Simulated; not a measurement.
# C$_{11}$H$_{2}$: geometry relaxation (part 1 of 3)

- system: C$_{11}$H$_{2}$ (slab, 52 atoms in the cell)
- method: DFT PBE+D3(BJ), scalar-relativistic, plane waves, PAW, no spin polarisation

The structure derives from an entry of the Crystallography Open Database. The input holds or restrains some coordinates. Forces given for the steps count only the free coordinates.

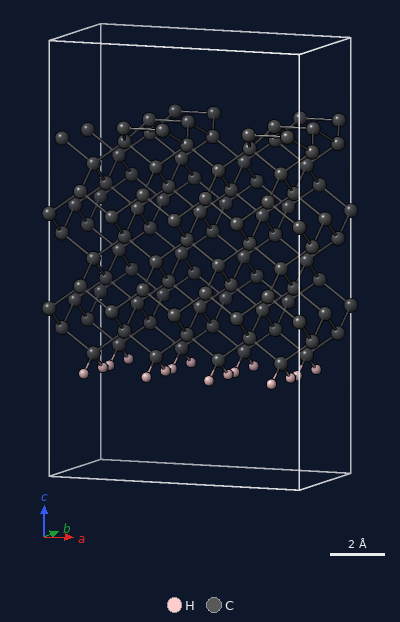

**Figure 1.** The starting structure (ball-and-stick view of the 2 × 1 repeat of the cell, with the vacuum cut short, seen slightly off an axis). An atom can appear more than once, as a periodic image. Near neighbours in the periodic cell (some may lie outside the picture): H has 1 C at 1.14 Å and 1 H at 0.65 Å; C has 2 C at 1.54 Å and 2 H at 1.14 Å; C has 4 C at 1.51 to 1.54 Å; C has 3 C at 1.51 to 1.56 Å.

**Input file**
```yaml
crystal:
  lattice:
    - [5.0301999769, 0.0, 0.0]
    - [0.0, 5.0301999769, 0.0]
    - [0.0, 0.0, 26.3504572859]
  atoms:
    - { symbol: H, position: [0.25, 0.0649556669, 0.3225750471] }
    - { symbol: H, position: [0.25, 0.4350443331, 0.3225750471] }
    - { symbol: H, position: [0.25, 0.5649556669, 0.3225750471] }
    - { symbol: H, position: [0.25, 0.9350443331, 0.3225750471] }
    - { symbol: H, position: [0.75, 0.4350443331, 0.3225750471] }
    - { symbol: H, position: [0.75, 0.0649556669, 0.3225750471] }
    - { symbol: H, position: [0.75, 0.9350443331, 0.3225750471] }
    - { symbol: H, position: [0.75, 0.5649556669, 0.3225750471] }
    - { symbol: C, position: [0.25, 0.25, 0.3475551069] }
    - { symbol: C, position: [0.25, 0.75, 0.3475551069] }
    - { symbol: C, position: [0.75, 0.25, 0.3475551069] }
    - { symbol: C, position: [0.75, 0.75, 0.3475551069] }
    - { symbol: C, position: [0.5, 0.75, 0.3813010917] }
    - { symbol: C, position: [0.5, 0.25, 0.3813010917] }
    - { symbol: C, position: [0.0, 0.75, 0.3813010917] }
    - { symbol: C, position: [0.0, 0.25, 0.3813010917] }
    - { symbol: C, position: [0.5, 0.5, 0.4150470764] }
    - { symbol: C, position: [0.5, 0.0, 0.4150470764] }
    - { symbol: C, position: [0.0, 0.5, 0.4150470764] }
    - { symbol: C, position: [0.0, 0.0, 0.4150470764] }
    - { symbol: C, position: [0.75, 0.0, 0.4487930611] }
    - { symbol: C, position: [0.75, 0.5, 0.4487930611] }
    - { symbol: C, position: [0.25, 0.0, 0.4487930611] }
    - { symbol: C, position: [0.25, 0.5, 0.4487930611] }
    - { symbol: C, position: [0.75, 0.75, 0.4825390458] }
    - { symbol: C, position: [0.75, 0.25, 0.4825390458] }
    - { symbol: C, position: [0.25, 0.75, 0.4825390458] }
    - { symbol: C, position: [0.25, 0.25, 0.4825390458] }
    - { symbol: C, position: [0.0, 0.25, 0.5162850305] }
    - { symbol: C, position: [0.0, 0.75, 0.5162850305] }
    - { symbol: C, position: [0.5, 0.25, 0.5162850305] }
    - { symbol: C, position: [0.5, 0.75, 0.5162850305] }
    - { symbol: C, position: [0.0, 0.0, 0.5500310152] }
    - { symbol: C, position: [0.0, 0.5, 0.5500310152] }
    - { symbol: C, position: [0.5, 0.0, 0.5500310152] }
    - { symbol: C, position: [0.5, 0.5, 0.5500310152] }
    - { symbol: C, position: [0.25, 0.5, 0.5837769999] }
    - { symbol: C, position: [0.25, 0.0, 0.5837769999] }
    - { symbol: C, position: [0.75, 0.5, 0.5837769999] }
    - { symbol: C, position: [0.75, 0.0, 0.5837769999] }
    - { symbol: C, position: [0.25, 0.25, 0.6175229846] }
    - { symbol: C, position: [0.25, 0.75, 0.6175229846] }
    - { symbol: C, position: [0.75, 0.25, 0.6175229846] }
    - { symbol: C, position: [0.75, 0.75, 0.6175229846] }
    - { symbol: C, position: [0.5, 0.75, 0.6512689693] }
    - { symbol: C, position: [0.5, 0.25, 0.6512689693] }
    - { symbol: C, position: [0.0, 0.75, 0.6512689693] }
    - { symbol: C, position: [0.0, 0.25, 0.6512689693] }
    - { symbol: C, position: [0.595, 0.5, 0.6774249529] }
    - { symbol: C, position: [0.595, 0.0, 0.6774249529] }
    - { symbol: C, position: [0.905, 0.5, 0.6774249529] }
    - { symbol: C, position: [0.905, 0.0, 0.6774249529] }
basis:
  ecutwfc: 420
kpoints:
  mp_grid: { grid: [5, 5, 1] }
hamiltonian:
  xc: pbe
  dispersion: d3bj
scf:
  occupations: { method: gaussian, width: 0.05 }
output:
  forces: true
  eigenvalues: true
  write_density: true
  write_potential: true
  elf: true
  volumetric_format: npy
relax:
  adjacent_minimum: "off"
  f_tol: 0.03
  max_steps: 70
  constraints:
    - { sites: [0, 1, 2, 3, 4, 5, 6, 7, 8, 9, 10, 11, 12, 13, 14, 15, 16, 17, 18, 19, 20, 21, 22, 23, 24, 25, 26, 27] }
efield:
  axis: 3
  dipole_correction: true
```

Hardware: 8 threads of Intel Xeon (Granite Rapids), 32 GiB of memory available, shared host.

Launch command:
```bash
dft run input.yaml --threads 8 --pin off --max-ram 22528MiB --backend cpu --events-out ev --progress --plain --runs-dir out
```

**Output**
```
Engine: dft, x86_64-unknown-linux-gnu
Pseudopotentials: kind: paw
Pseudopotential: H, paw, valence charge 1, recommended cutoff 420 eV (normal), H.paw
Pseudopotential: C, paw, valence charge 4, recommended cutoff 420 eV (normal), C.paw
Functional definition: PBE
  parameter kappa = 0.804
  parameter beta = 0.06672455060314922
  exchange = pbe_x(kappa = kappa, mu = beta*pi^2/3)
  correlation = pbe_c(beta = beta)
Crystal: 52 atoms, lattice volume = 666.743 Å³
Basis set: ecut = 420 eV, 13069 PW (Γ), exchange–correlation on 72×72×360 points (8 copies of the dense FFT grid, shifted against one another)
Bands: 144, of which v1, the nominal top of the filled ones, is band 92 counted from 1 (91 counted from 0)
Symmetry: 8 space group operations
Space group: Pmm2 (ITA 25), of the structure as read, at distance tolerance 8.7e-5 Å
k-points: 9 of 25
Non-local potential: H, projectors of the file, l = 0: 2, l = 1: 1
Non-local potential: C, projectors of the file, l = 0: 2, l = 1: 2, l = 2: 1
PAW form: soft (Blöchl's): semilocal exchange-correlation on the pseudo side does not see the compensation charge
PAW one-centre angular grid: H, 110 points (default); XC on 64 Gauss nodes
PAW one-centre angular grid: C, 110 points (default); XC on 64 Gauss nodes
Initial density: superposition of atomic densities (neutral atoms: chi_scale 0, normalization atom), corrected by the library's trained network
Initial wavefunctions: pseudopotential atomic-orbital guess
Functional: x = pbe(κ = 0.804, μ = 0.2195149727645171), c = pbe(β = 0.06672455060314922)
SCF iter   1: F=—  HF=-11146.093342 eV  |F-HF|=—  |Δ(HF+E_count)|=         —  Δρ=1.63e-2  dr2=1.72e1  ethr=1.77e-3  p=-0.341 e·Å  D=-9.25e-2 V/Å  ΔV_dip=2.44 eV  dr2_dipole=7.23e0  V_vac-E_F(+/−)=4.46/2.02 eV  ⟨swp⟩=10.6  Hψ=8659  notcnv=0  defer=287
efield: sawtooth ramp at fractional position 0.9500 (placed from the atoms, in the widest stretch of the axis that holds none; the zero of the levels goes with the place), width 0.1000; the density the first Hamiltonian is built on has a dipole p = -0.341 e·Å; the dipole correction subtracts the counter field D = -9.25e-2 V/Å, which shifts the + side's vacuum level by +2.44 eV against the − side's; the planar-averaged density in the ramp window peaks in size at 3.2e-5 e/Å³
preconditioner: auto → LDOS  [metal: Δε(μ)=0.029 eV  Ē_g=15.735 eV  σ=0.050 eV  W_gap=0.32  n_scr=122 (ndim 8)  ℏωp=19.5 eV  f_vac=0.545  D(μ)=10.83/eV (n_scr^D=50)  β→1.0]
SCF iter   2: F=—  HF=-11145.606934 eV  |F-HF|=—  |Δ(HF+E_count)|=   4.86e-1  Δρ=1.17e-2  dr2=3.38e0  ethr=1.77e-3  p=-0.321 e·Å  D=-8.70e-2 V/Å  ΔV_dip=2.29 eV  dr2_dipole=1.35e0  V_vac-E_F(+/−)=4.54/2.25 eV  ⟨swp⟩=3.3  Hψ=1991  notcnv=0  defer=415
SCF iter   3: F=—  HF=-11145.307581 eV  |F-HF|=—  |Δ(HF+E_count)|=   2.99e-1  Δρ=4.64e-3  dr2=2.30e-1  ethr=1.77e-3  p=-0.427 e·Å  D=-1.16e-1 V/Å  ΔV_dip=3.06 eV  dr2_dipole=5.46e-5  V_vac-E_F(+/−)=4.76/1.71 eV  ⟨swp⟩=2.0  Hψ=1507  notcnv=0  defer=415
SCF iter   4: F=—  HF=-11145.285358 eV  |F-HF|=—  |Δ(HF+E_count)|=   2.22e-2  Δρ=2.33e-3  dr2=9.26e-2  ethr=1.25e-4  p=-0.424 e·Å  D=-1.15e-1 V/Å  ΔV_dip=3.03 eV  dr2_dipole=5.83e-4  V_vac-E_F(+/−)=4.94/1.91 eV  ⟨swp⟩=3.3  Hψ=2008  notcnv=0  defer=414
SCF iter   5: F=—  HF=-11145.277665 eV  |F-HF|=—  |Δ(HF+E_count)|=   7.69e-3  Δρ=1.34e-3  dr2=5.27e-2  ethr=5.03e-5  p=-0.455 e·Å  D=-1.24e-1 V/Å  ΔV_dip=3.26 eV  dr2_dipole=4.08e-4  V_vac-E_F(+/−)=5.06/1.81 eV  ⟨swp⟩=3.1  Hψ=1944  notcnv=0  defer=415
SCF iter   6: F=—  HF=-11145.269521 eV  |F-HF|=—  |Δ(HF+E_count)|=   8.14e-3  Δρ=7.00e-4  dr2=1.09e-2  ethr=2.87e-5  p=-0.451 e·Å  D=-1.22e-1 V/Å  ΔV_dip=3.22 eV  dr2_dipole=9.04e-4  V_vac-E_F(+/−)=5.12/1.90 eV  ⟨swp⟩=2.0  Hψ=1415  notcnv=0  defer=415
SCF iter   7: F=—  HF=-11145.268234 eV  |F-HF|=—  |Δ(HF+E_count)|=   1.29e-3  Δρ=2.42e-4  dr2=2.80e-3  ethr=5.91e-6  p=-0.459 e·Å  D=-1.25e-1 V/Å  ΔV_dip=3.28 eV  dr2_dipole=9.45e-4  V_vac-E_F(+/−)=5.20/1.91 eV  ⟨swp⟩=2.4  Hψ=1971  notcnv=0  defer=414
SCF iter   8: F=—  HF=-11145.267951 eV  |F-HF|=—  |Δ(HF+E_count)|=   2.83e-4  Δρ=1.21e-4  dr2=9.86e-4  ethr=1.52e-6  p=-0.463 e·Å  D=-1.26e-1 V/Å  ΔV_dip=3.31 eV  dr2_dipole=5.81e-4  V_vac-E_F(+/−)=5.23/1.93 eV  ⟨swp⟩=2.1  Hψ=1597  notcnv=0  defer=414
SCF iter   9: F=—  HF=-11145.267933 eV  |F-HF|=—  |Δ(HF+E_count)|=   1.85e-5  Δρ=5.74e-5  dr2=1.74e-4  ethr=5.36e-7  p=-0.466 e·Å  D=-1.26e-1 V/Å  ΔV_dip=3.33 eV  dr2_dipole=1.09e-4  V_vac-E_F(+/−)=5.25/1.92 eV  ⟨swp⟩=1.9  Hψ=1083  notcnv=0  defer=414
SCF iter  10: F=-11145.267919 eV  HF=-11145.267927 eV  |F-HF|=7.84e-6  |Δ(HF+E_count)|=   5.85e-6  Δρ=3.50e-5  dr2=1.35e-5  ethr=1.22e-8  p=-0.468 e·Å  D=-1.27e-1 V/Å  ΔV_dip=3.35 eV  dr2_dipole=1.50e-6  V_vac-E_F(+/−)=5.25/1.90 eV  ⟨swp⟩=35.2  Hψ=19138  notcnv=0
SCF 1 converged in 10 iterations: F = -11145.267919 eV  dr2 = 1.35e-5
  greatest PAW one-centre occupation: 0.667 electrons in one spin orbital (limit 2), on the C atom at site 43 (counted from 0), in its partial waves of l = 0
relax step   1: F+E_penalty+E_count = -11145.26791886 eV  Δ(F+E_penalty+E_count) = +0.000e0 eV  max|allowed force component| = 4.818e0 eV/Å  Δτ_max = 0.0000 Å  (10 SCF iters, dr2 threshold 2.25e-5 eV, accepted)
Initial density: handed on by an earlier stage of this run
Initial wavefunctions: those handed on with the density
iter 1 solved again at ethr=3.37e-4 eV; its pass at ethr=3.10e-3 eV (dr2=6.20e-1 eV) is discarded
SCF iter   1: F=—  HF=-11147.504206 eV  |F-HF|=—  |Δ(HF+E_count)|=         —  Δρ=1.17e-2  dr2=6.02e-1  ethr=3.37e-4  p=-0.468 e·Å  D=-1.27e-1 V/Å  ΔV_dip=3.35 eV  dr2_dipole=3.82e-4  V_vac-E_F(+/−)=5.26/1.91 eV  ⟨swp⟩=2.0  Hψ=5142  notcnv=0  defer=402
efield: sawtooth ramp at fractional position 0.9500 (handed on by an earlier solve), width 0.1000; the density the first Hamiltonian is built on has a dipole p = -0.468 e·Å; the dipole correction subtracts the counter field D = -1.27e-1 V/Å, which shifts the + side's vacuum level by +3.35 eV against the − side's; the planar-averaged density in the ramp window peaks in size at 6.1e-6 e/Å³
preconditioner: auto → LDOS  [insulator: Δε(μ)=0.149 eV  Ē_g=15.932 eV  σ=0.050 eV  W_gap=0.96  n_scr=122 (ndim 8)  ℏωp=19.5 eV  f_vac=0.548  D(μ)=0.33/eV (n_scr^D=2)  ε∞_Penn≈2.5  β→1.0]
SCF iter   2: F=—  HF=-11147.498828 eV  |F-HF|=—  |Δ(HF+E_count)|=   5.38e-3  Δρ=6.92e-3  dr2=5.16e-1  ethr=3.27e-4  p=-0.417 e·Å  D=-1.13e-1 V/Å  ΔV_dip=2.98 eV  dr2_dipole=2.46e-4  V_vac-E_F(+/−)=4.87/1.88 eV  ⟨swp⟩=3.0  Hψ=2014  notcnv=0  defer=402
preconditioner: auto → Resta (q_TF=auto, 2.201 Å⁻¹)  ε∞=2.5  [insulator: Δε(μ)=0.254 eV  Ē_g=15.944 eV  σ=0.050 eV  W_gap=1.00  n_scr=122 (ndim 8)  ℏωp=19.5 eV  f_vac=0.549  D(μ)=0.00/eV (n_scr^D=0)  ε∞_Penn≈2.5  vacuum switching on, ρ_ref=1.8e-2 e/Å³  β→0.5]
SCF iter   3: F=—  HF=-11147.337729 eV  |F-HF|=—  |Δ(HF+E_count)|=   1.61e-1  Δρ=1.83e-3  dr2=8.16e-3  ethr=2.80e-4  p=-0.449 e·Å  D=-1.22e-1 V/Å  ΔV_dip=3.21 eV  dr2_dipole=3.70e-4  V_vac-E_F(+/−)=5.06/1.84 eV  ⟨swp⟩=3.0  Hψ=2238  notcnv=0  defer=413
SCF iter   4: F=—  HF=-11147.338851 eV  |F-HF|=—  |Δ(HF+E_count)|=   1.12e-3  Δρ=4.52e-4  dr2=1.53e-3  ethr=4.43e-6  p=-0.429 e·Å  D=-1.16e-1 V/Å  ΔV_dip=3.07 eV  dr2_dipole=4.71e-4  V_vac-E_F(+/−)=4.98/1.91 eV  ⟨swp⟩=2.9  Hψ=1789  notcnv=0  defer=413
SCF iter   5: F=—  HF=-11147.338832 eV  |F-HF|=—  |Δ(HF+E_count)|=   1.94e-5  Δρ=1.33e-4  dr2=1.84e-4  ethr=8.32e-7  p=-0.440 e·Å  D=-1.19e-1 V/Å  ΔV_dip=3.15 eV  dr2_dipole=6.39e-5  V_vac-E_F(+/−)=5.01/1.87 eV  ⟨swp⟩=2.2  Hψ=1661  notcnv=0  defer=411
SCF iter   6: F=-11147.338830 eV  HF=-11147.338834 eV  |F-HF|=3.44e-6  |Δ(HF+E_count)|=   2.13e-6  Δρ=4.54e-5  dr2=1.54e-5  ethr=5.43e-8  p=-0.437 e·Å  D=-1.18e-1 V/Å  ΔV_dip=3.12 eV  dr2_dipole=4.17e-8  V_vac-E_F(+/−)=5.00/1.88 eV  ⟨swp⟩=27.0  Hψ=17877  notcnv=0
SCF 2 converged in 6 iterations: F = -11147.338830 eV  dr2 = 1.54e-5
[... from here on the iterations of each SCF are left out, up to the last one ...]
relax step   2: F+E_penalty+E_count = -11147.33883046 eV  Δ(F+E_penalty+E_count) = -2.071e0 eV  max|allowed force component| = 2.661e0 eV/Å  Δτ_max = 0.1136 Å  (6 SCF iters, dr2 threshold 1.00e-4 eV, accepted)
efield: sawtooth ramp at fractional position 0.9500 (handed on by an earlier solve), width 0.1000; the density the first Hamiltonian is built on has a dipole p = -0.437 e·Å; the dipole correction subtracts the counter field D = -1.18e-1 V/Å, which shifts the + side's vacuum level by +3.12 eV against the − side's; the planar-averaged density in the ramp window peaks in size at 6.2e-6 e/Å³
preconditioner: auto → Resta (q_TF=auto, 2.201 Å⁻¹)  ε∞=2.5  [insulator: Δε(μ)=0.456 eV  Ē_g=15.823 eV  σ=0.050 eV  W_gap=1.00  n_scr=122 (ndim 8)  ℏωp=19.5 eV  f_vac=0.546  D(μ)=0.00/eV (n_scr^D=0)  ε∞_Penn≈2.5  vacuum switching on, ρ_ref=1.8e-2 e/Å³]
SCF 3 converged in 6 iterations: F = -11147.210182 eV  dr2 = 1.40e-5
relax step   3: F+E_penalty+E_count = -11147.21018220 eV  Δ(F+E_penalty+E_count) = +1.286e-1 eV  max|allowed force component| = 1.811e0 eV/Å  Δτ_max = 0.0879 Å  (6 SCF iters, dr2 threshold 1.00e-4 eV, rejected (line search))
efield: sawtooth ramp at fractional position 0.9500 (handed on by an earlier solve), width 0.1000; the density the first Hamiltonian is built on has a dipole p = -0.459 e·Å; the dipole correction subtracts the counter field D = -1.25e-1 V/Å, which shifts the + side's vacuum level by +3.28 eV against the − side's; the planar-averaged density in the ramp window peaks in size at 6.2e-6 e/Å³
preconditioner: auto → Resta (q_TF=auto, 2.201 Å⁻¹)  ε∞=2.5  [insulator: Δε(μ)=0.807 eV  Ē_g=15.946 eV  σ=0.050 eV  W_gap=1.00  n_scr=122 (ndim 8)  ℏωp=19.5 eV  f_vac=0.550  D(μ)=0.00/eV (n_scr^D=0)  ε∞_Penn≈2.5  vacuum switching on, ρ_ref=1.8e-2 e/Å³]
SCF 4 converged in 8 iterations: F = -11147.666613 eV  dr2 = 3.92e-8
relax step   4: F+E_penalty+E_count = -11147.66661305 eV  Δ(F+E_penalty+E_count) = -3.278e-1 eV  max|allowed force component| = 2.447e-1 eV/Å  Δτ_max = 0.0428 Å  (8 SCF iters, accepted)
efield: sawtooth ramp at fractional position 0.9500 (handed on by an earlier solve), width 0.1000; the density the first Hamiltonian is built on has a dipole p = -0.417 e·Å; the dipole correction subtracts the counter field D = -1.13e-1 V/Å, which shifts the + side's vacuum level by +2.98 eV against the − side's; the planar-averaged density in the ramp window peaks in size at 6.2e-6 e/Å³
preconditioner: auto → Resta (q_TF=auto, 2.201 Å⁻¹)  ε∞=2.5  [insulator: Δε(μ)=0.611 eV  Ē_g=15.893 eV  σ=0.050 eV  W_gap=1.00  n_scr=122 (ndim 8)  ℏωp=19.5 eV  f_vac=0.549  D(μ)=0.00/eV (n_scr^D=0)  ε∞_Penn≈2.5  vacuum switching on, ρ_ref=1.8e-2 e/Å³]
SCF 5 converged in 5 iterations: F = -11147.669336 eV  dr2 = 2.12e-6
  Residual-converged pass: ⟨swp⟩=1.0  Hψ=1332  notcnv=0  max |occ|·‖R‖ = 7.0e-9 eV (tolerance 1.0e-8 eV)  dr2=2.12e-6  dr2_onsite=1.35e-8  max |Δocc| = 3.2e-28
relax step   5: F+E_penalty+E_count = -11147.66933634 eV  Δ(F+E_penalty+E_count) = -2.723e-3 eV  max|allowed force component| = 1.635e-1 eV/Å  Δτ_max = 0.0168 Å  (5 SCF iters, dr2 threshold 3.74e-6 eV, accepted)
efield: sawtooth ramp at fractional position 0.9500 (handed on by an earlier solve), width 0.1000; the density the first Hamiltonian is built on has a dipole p = -0.419 e·Å; the dipole correction subtracts the counter field D = -1.14e-1 V/Å, which shifts the + side's vacuum level by +3.00 eV against the − side's; the planar-averaged density in the ramp window peaks in size at 6.2e-6 e/Å³
preconditioner: auto → Resta (q_TF=auto, 2.201 Å⁻¹)  ε∞=2.5  [insulator: Δε(μ)=0.634 eV  Ē_g=15.900 eV  σ=0.050 eV  W_gap=1.00  n_scr=122 (ndim 8)  ℏωp=19.5 eV  f_vac=0.549  D(μ)=0.00/eV (n_scr^D=0)  ε∞_Penn≈2.5  vacuum switching on, ρ_ref=1.8e-2 e/Å³]
SCF 6 converged in 5 iterations: F = -11147.673334 eV  dr2 = 4.07e-7
relax step   6: F+E_penalty+E_count = -11147.67333386 eV  Δ(F+E_penalty+E_count) = -3.998e-3 eV  max|allowed force component| = 2.024e-2 eV/Å  Δτ_max = 0.0079 Å  (5 SCF iters, dr2 threshold 1.67e-6 eV, accepted)
iter 1 solved again at ethr=2.20e-10 eV; its pass at ethr=3.10e-3 eV (dr2=4.04e-7 eV) is discarded
SCF iter   1: F=—  HF=-11147.673250 eV  |F-HF|=—  |Δ(HF+E_count)|=         —  Δρ=7.40e-6  dr2=4.05e-7  ethr=2.20e-10  p=-0.419 e·Å  D=-1.14e-1 V/Å  ΔV_dip=2.99 eV  dr2_dipole=4.15e-8  V_vac-E_F(+/−)=4.67/1.67 eV  ⟨swp⟩=1.0  Hψ=3060  notcnv=0
efield: sawtooth ramp at fractional position 0.9500 (handed on by an earlier solve), width 0.1000; the density the first Hamiltonian is built on has a dipole p = -0.419 e·Å; the dipole correction subtracts the counter field D = -1.14e-1 V/Å, which shifts the + side's vacuum level by +2.99 eV against the − side's; the planar-averaged density in the ramp window peaks in size at 6.2e-6 e/Å³
preconditioner: auto → Resta (q_TF=auto, 2.201 Å⁻¹)  ε∞=2.5  [insulator: Δε(μ)=0.621 eV  Ē_g=15.897 eV  σ=0.050 eV  W_gap=1.00  n_scr=122 (ndim 8)  ℏωp=19.5 eV  f_vac=0.549  D(μ)=0.00/eV (n_scr^D=0)  ε∞_Penn≈2.5  vacuum switching on, ρ_ref=1.8e-2 e/Å³]
SCF iter   2: F=-11147.673334 eV  HF=-11147.673334 eV  |F-HF|=3.97e-8  |Δ(HF+E_count)|=   8.36e-5  Δρ=4.11e-6  dr2=8.96e-8  ethr=5.43e-11  p=-0.419 e·Å  D=-1.14e-1 V/Å  ΔV_dip=2.99 eV  dr2_dipole=3.80e-9  V_vac-E_F(+/−)=4.67/1.67 eV  ⟨swp⟩=11.2  Hψ=10764  notcnv=0
SCF 7 converged in 2 iterations: F = -11147.673334 eV  dr2 = 8.96e-8
relax step   7: F+E_penalty+E_count = -11147.67333403 eV  Δ(F+E_penalty+E_count) = -1.734e-7 eV  max|allowed force component| = 2.024e-2 eV/Å  Δτ_max = 0.0000 Å  (2 SCF iters, accepted)
```

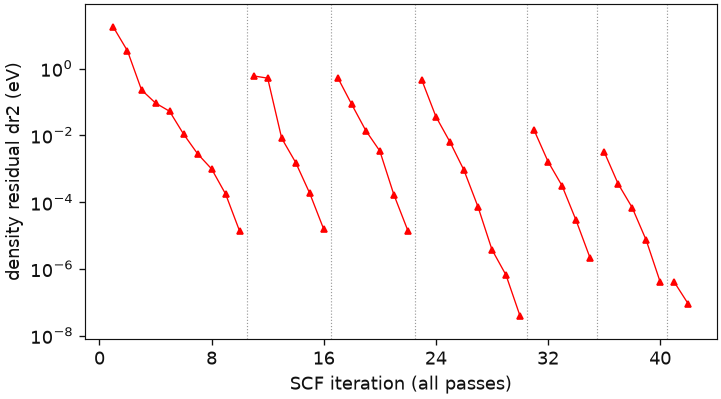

**Figure 2.** Convergence of the self-consistent field: density residual dr2 against the SCF iteration. The dotted lines part the SCF passes of the relaxation: geometry steps, rejected trials and re-solves on a re-selected basis. The 7 passes take 2 to 10 iterations each, 42 in all.

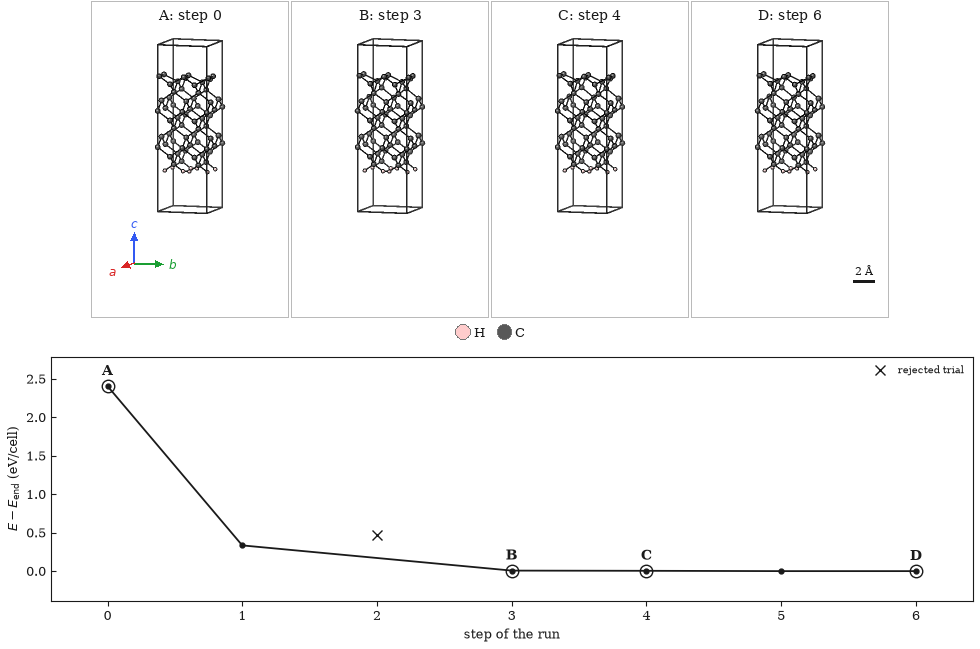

**Figure 3.** Frames of the restrained relaxation (ball-and-stick view of the cell of the calculation, with the vacuum cut short, seen slightly off an axis) above the curves, on which the letters mark them (the first geometry is step 0 here and step 1 in the log).

Cost: the PBE+D3(BJ) relaxation behind this (52 atoms in its input) took 63 s of wall time on 8 threads of Intel Xeon 6975P-C (Granite Rapids). The machine was shared, so the time is rough. The program was a development build.
